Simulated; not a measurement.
## Electronic structure of Al$_{2}$O$_{3}$ in real space

The calculation's input:

```
crystal:
  lattice:
    - [2.8442099682, 0.0, 0.0]
    - [0.0, 3.4676012478, 0.0]
    - [0.0, 0.0, 7.214984254]
  atoms:
    - { symbol: Al, position: [0.7431737629, 0.8589815844, 0.8232046865] }
    - { symbol: Al, position: [0.7431297378, 0.8144002441, 0.2928108776] }
    - { symbol: Al, position: [0.2431738738, 0.3589852027, 0.5544747863] }
    - { symbol: Al, position: [0.2431293815, 0.3144074238, 0.0848504163] }
    - { symbol: O, position: [0.2431348661, 0.7924506357, 0.4322075961] }
    - { symbol: O, position: [0.2430905455, 0.8114149397, 0.1068690667] }
    - { symbol: O, position: [0.7431743534, 0.1510764201, 0.6198955929] }
    - { symbol: O, position: [0.243169704, 0.6510957635, 0.7577627618] }
    - { symbol: O, position: [0.7431315997, 0.2924769076, 0.945446643] }
    - { symbol: O, position: [-0.2569078246, 0.3114108784, 0.2707775728] }
kpoints:
  mp_grid: { grid: [11, 9, 5] }
scf:
  occupations: { method: fermi_dirac, width: 0.02 }
hamiltonian:
  xc: pbe
  pseudopotentials: { kind: paw, frozen_core: stored }
output:
  forces: true
  stress: true
  populations: true
  efg: { quadrupole_moments_barn: { Al: 0.1466, O: -0.02558 } }
  write_density: true
  write_potential: true
  elf: true
  volumetric_format: npy
relax:
  f_tol: 0.02
  max_steps: 60
```

Command:

```sh
dft run input.yaml --threads 4 --pin off --max-ram 8192MiB --backend cpu --events-out ev --progress --plain --runs-dir out
```

Below, planes, directions and counts refer to the conventional cell (a = 2.84 Å, b = 7.21 Å, c = 3.47 Å, α = 90.00°, β = 90.00°, γ = 90.00°).

The fields are those of the relaxed geometry.

Space group Pmn2₁; computed pressure about 85 GPa in this cell.

Method: DFT, PBE, plane-wave PAW, default files, scalar-relativistic, frozen cores.

The density is the valence pseudo-density of a PAW calculation; it isn't the true density close to the nuclei.

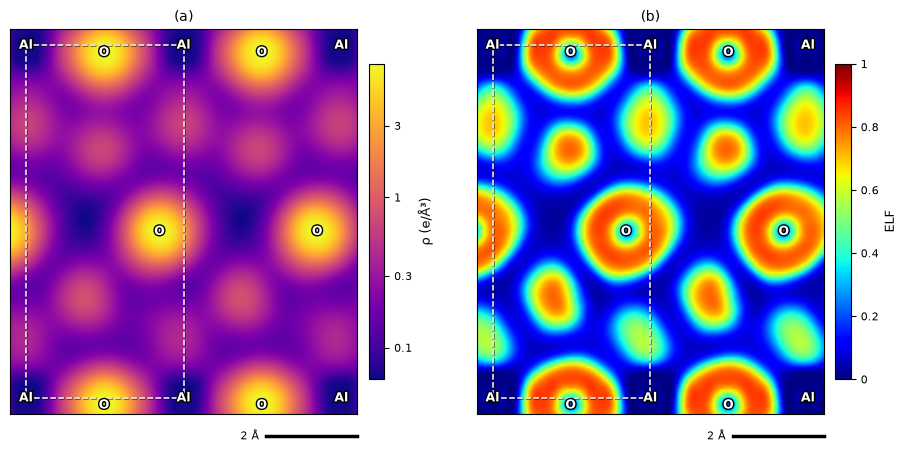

Figure 1. (a) valence electron density; (b) ELF on the (110) plane of the conventional cell.

What does the map show?

Answer. Atoms in the plane: Al and O. Atoms just off the plane (Al, 0.6 Å away and O, 0.8 Å away) can leave unmarked features too. Al–O (1.73 Å): ρ at the midpoint is about 0.81 e/Å³; the ELF peaks at about 0.85 in the valence shell of O, 0.8 Å from its nucleus, and is about 0.80 at the midpoint. Al–O (1.75 Å): ρ is about 0.77 e/Å³ halfway; the ELF peaks at about 0.85 in the valence shell of O, 0.7 Å from its nucleus, and is about 0.80 at the midpoint. Between the atoms the lowest density in this plane is 0.06 e/Å³.

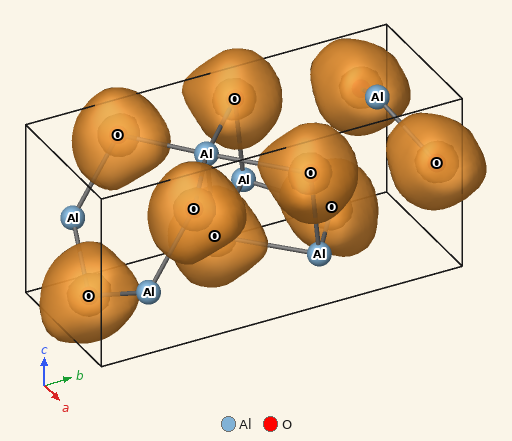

Figure 2. Isosurface of the ELF at 0.7 (orange), seen at an oblique angle. Core shells and regions of very low density are left out. Sticks mark near contacts.

Identify the bonds, lone pairs and shells in this picture.

Answer. The surface consists of six regions on O in which the atom's valence shell and bonds are merged, counted in one cell of 10 atoms. Regions shared between cells count once. Along the contacts the grid gives the following. Al–O (1.65 Å): the ELF peaks at about 0.85 in the valence shell of O, 0.6 Å from its nucleus, and is about 0.85 at the midpoint. Al–O (1.72 Å): the ELF peaks at about 0.85 in the valence shell of O, 0.6 Å from its nucleus, and is about 0.85 at the midpoint.

Does the calculation make it a metal, or give it a gap?

Answer. It is gapped, with a Kohn–Sham gap of 5.5 eV on the k-point mesh, an upper bound to the gap of this method.

The run behind this (10 atoms in its input) took 57 s (wall time) on 4 threads of Intel Xeon Platinum 8259CL (Skylake/Cascade Lake), with a peak memory of 0.9 GiB. The host was shared with other jobs. The program was a development build.
